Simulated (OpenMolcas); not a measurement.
**Multiconfigurational calculation, with input and output: Cu³⁺**

- system: Cu³⁺, among 4 point charges of −1 e at 1.58 Å, square (D4h), whose field is part of the energies.
- method: state-averaged SS-CASPT2, IPEA shift 0.25, imaginary shift 0.1 hartree, closed shells 3s 3p correlated, active space 8 electrons in the shell 3d, basis ANO-RCC-VDZP, DKH2 scalar Hamiltonian, spin-orbit coupling by RASSI with atomic mean-field integrals (OpenMolcas)

The input:
```
&GATEWAY
Coord
1

Cu 0.0 0.0 0.0
Basis=ANO-RCC-VDZP
Group=XYZ
NoMove
AngMom=0.0 0.0 0.0
AMFI
XField
2 Angstrom 0
1.580000 0.000000 0.000000 -1.000000
0.000000 1.580000 0.000000 -1.000000
&SEWARD
&RASSCF
FileOrb=start.orb
Symmetry=1
Spin=3
nActEl=8 0 0
Inactive=3 6
Ras2=5 0
CIRoot=10 10 1
SDav=10
CIMx=300
Iter=120 100
PrWF=0.3
OrbListing=Nothing
MaxOrb=0
>>> COPY $Project.JobIph JOB001
&RASSCF
FileOrb=start.orb
Symmetry=1
Spin=1
nActEl=8 0 0
Inactive=3 6
Ras2=5 0
CIRoot=15 15 1
SDav=15
CIMx=300
Iter=120 100
PrWF=0.3
OrbListing=Nothing
MaxOrb=0
>>> COPY $Project.JobIph JOB002
&RASSI
NrOfJobIphs=2 10 15
1 2 3 4 5 6 7 8 9 10
1 2 3 4 5 6 7 8 9 10 11 12 13 14 15
IphNames
JOB001
JOB002
EJob
SpinOrbit
DIPRint=1.0
SOCoupling=1000.0
Subsets=2
Property=9
'ANGMOM' 1 'ANGMOM' 2 'ANGMOM' 3 'MLTPL  1' 1 'MLTPL  1' 2 'MLTPL  1' 3
'AMFI' 1 'AMFI' 2 'AMFI' 3
SOProperty=3
'ANGMOM' 1 'ANGMOM' 2 'ANGMOM' 3
>>> COPY JOB001 $Project.JobIph
&CASPT2
Multistate=10 1 2 3 4 5 6 7 8 9 10
NoMult
Frozen=2 3
IPEA=0.25
Imaginary=0.1
MaxIter=60
WThr=0.0 0.3 0.05
PrWF=0.5
NoMix
>>> COPY JOB002 $Project.JobIph
&CASPT2
Multistate=15 1 2 3 4 5 6 7 8 9 10 11 12 13 14 15
NoMult
Frozen=2 3
IPEA=0.25
Imaginary=0.1
MaxIter=60
WThr=0.0 0.3 0.05
PrWF=0.5
NoMix
```

The file start.orb holds starting orbitals from an earlier step. A driver script formed the levels outside the program, from RASSI's spin-orbit matrix and the CASPT2 energies (for multi-state variants, the effective Hamiltonian), averaged over the components of each term or state. The log and the time are those of the CASPT2 step.

Launched with:
```bash
OMP_NUM_THREADS=1 MOLCAS_MEM=1689 MOLCAS_PROJECT=a pymolcas a.inp > a.log  # once for each step of the input, in one work folder
```

Log (extracts):
```
--- CASPT2 ---
Orbital specifications:
      -----------------------

      Symmetry species                           1   2
                                                ag  au
      Frozen orbitals                            2   3
      Inactive orbitals                          1   3
      Active orbitals                            5   0
      Secondary orbitals                         7  13
      Deleted orbitals                           0   0
      Number of basis functions                 15  19
Type of calculation                        SS-CASPT2
      Fock operator                              state-specific
      IPEA shift                                 0.25
      Real shift                                 0.00
      Imaginary shift                            0.10
      The input orbitals will be transformed to quasi-canonical
Reference energy:       -1654.9573319795
      E2 (Non-variational):      -0.4207193975
      Shift correction:          -0.0000817122
      E2 (Variational):          -0.4208011097
      Total energy:           -1655.3781330893
      Residual norm:              0.0000001186
      Reference weight:           0.94901
      Contributions to the CASPT2 correlation energy
      Active & Virtual Only:         -0.2049172776
      One Inactive Excited:          -0.1664751717
      Two Inactive Excited:          -0.0493269482
Reference energy:       -1654.9573319795
      E2 (Non-variational):      -0.4207193947
      Shift correction:          -0.0000817122
      E2 (Variational):          -0.4208011069
      Total energy:           -1655.3781330864
      Residual norm:              0.0000001186
      Reference weight:           0.94901
      Contributions to the CASPT2 correlation energy
      Active & Virtual Only:         -0.2049172752
      One Inactive Excited:          -0.1664751713
      Two Inactive Excited:          -0.0493269482
::    CASPT2 Root  1     Total energy:  -1655.37813309
::    CASPT2 Root  2     Total energy:  -1655.37813309
::    CASPT2 Root  3     Total energy:  -1655.37339991
::    CASPT2 Root  4     Total energy:  -1655.36838543
::    CASPT2 Root  5     Total energy:  -1655.35413583
::    CASPT2 Root  6     Total energy:  -1655.35465316
::    CASPT2 Root  7     Total energy:  -1655.35465316
::    CASPT2 Root  8     Total energy:  -1655.29301154
::    CASPT2 Root  9     Total energy:  -1655.25151010
::    CASPT2 Root 10     Total energy:  -1655.25151010
--- CASPT2 ---
Orbital specifications:
      -----------------------

      Symmetry species                           1   2
                                                ag  au
      Frozen orbitals                            2   3
      Inactive orbitals                          1   3
      Active orbitals                            5   0
      Secondary orbitals                         7  13
      Deleted orbitals                           0   0
      Number of basis functions                 15  19
Type of calculation                        SS-CASPT2
      Fock operator                              state-specific
      IPEA shift                                 0.25
      Real shift                                 0.00
      Imaginary shift                            0.10
      The input orbitals will be transformed to quasi-canonical
Reference energy:       -1654.8868251149
      E2 (Non-variational):      -0.4315352432
      Shift correction:          -0.0000838331
      E2 (Variational):          -0.4316190764
      Total energy:           -1655.3184441913
      Residual norm:              0.0000000381
      Reference weight:           0.94769
      Contributions to the CASPT2 correlation energy
      Active & Virtual Only:         -0.2095222756
      One Inactive Excited:          -0.1665726202
      Two Inactive Excited:          -0.0554403475
Reference energy:       -1654.8692531462
      E2 (Non-variational):      -0.4349500018
      Shift correction:          -0.0000860719
      E2 (Variational):          -0.4350360737
      Total energy:           -1655.3042892199
      Residual norm:              0.0000000520
      Reference weight:           0.94667
      Contributions to the CASPT2 correlation energy
      Active & Virtual Only:         -0.2098319762
      One Inactive Excited:          -0.1682518805
      Two Inactive Excited:          -0.0568661451
::    CASPT2 Root  1     Total energy:  -1655.31844419
::    CASPT2 Root  2     Total energy:  -1655.30428922
::    CASPT2 Root  3     Total energy:  -1655.30428921
::    CASPT2 Root  4     Total energy:  -1655.28879700
::    CASPT2 Root  5     Total energy:  -1655.29175908
::    CASPT2 Root  6     Total energy:  -1655.27834505
::    CASPT2 Root  7     Total energy:  -1655.27876438
::    CASPT2 Root  8     Total energy:  -1655.25276425
::    CASPT2 Root  9     Total energy:  -1655.25276425
::    CASPT2 Root 10     Total energy:  -1655.22430606
::    CASPT2 Root 11     Total energy:  -1655.22212085
::    CASPT2 Root 12     Total energy:  -1655.20857643
::    CASPT2 Root 13     Total energy:  -1655.20857643
::    CASPT2 Root 14     Total energy:  -1655.20511982
::    CASPT2 Root 15     Total energy:  -1655.08050369
```

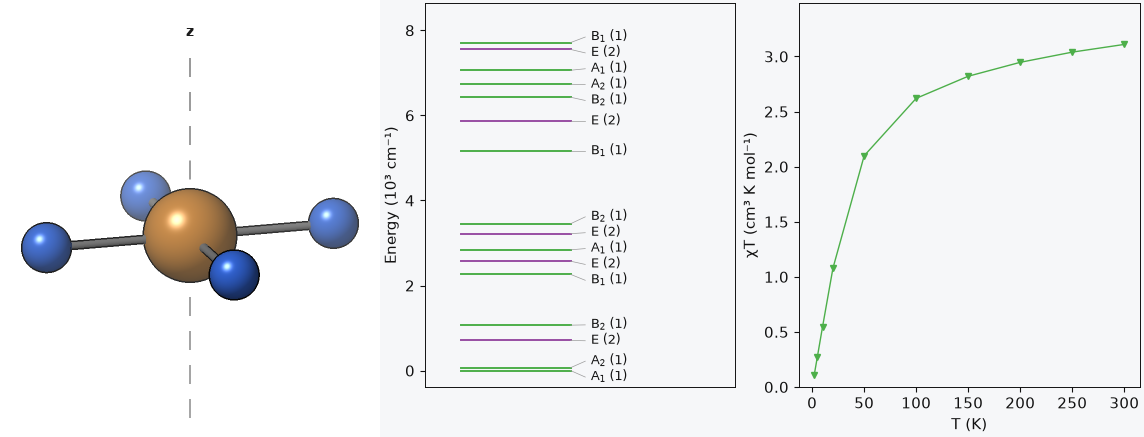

**Figure 1.** Cu³⁺ (3d⁸) among 4 point charges of −1 e at 1.58 Å, arranged as: square (D4h), with its levels and susceptibility. Labels give the representation in O, Td, D4 or D3 as the site allows (double group for half-integer spin) where it could be assigned and, in brackets, the degeneracy; spin-free states, where drawn, share the zero of the spin-orbit levels. Powder susceptibility by Van Vleck's formula. The ground level is A₁, non-degenerate, 100 % from states of spin multiplicity 3. The next level lies at 69 cm⁻¹ (A₂). χT is 0.109 cm³ K mol⁻¹ at 2 K and 3.11 at 300 K, an effective moment of 4.99 μB.

Results in brief:

- outcome: converged
- energy of the lowest spin-free term: −1655.37813 hartree
- energy of the lowest spin-orbit level: −1655.38413 hartree
- CASPT2 correlation energy: −0.4208 hartree
- largest spread among components of a term: 0.0 cm⁻¹
- lowest reference weight: 0.943
- hardware: 1 CPU thread, shared host
- wall time: 1.9 s

Notes:

Limits: point charges lack covalency, field too small at true ligand charges.
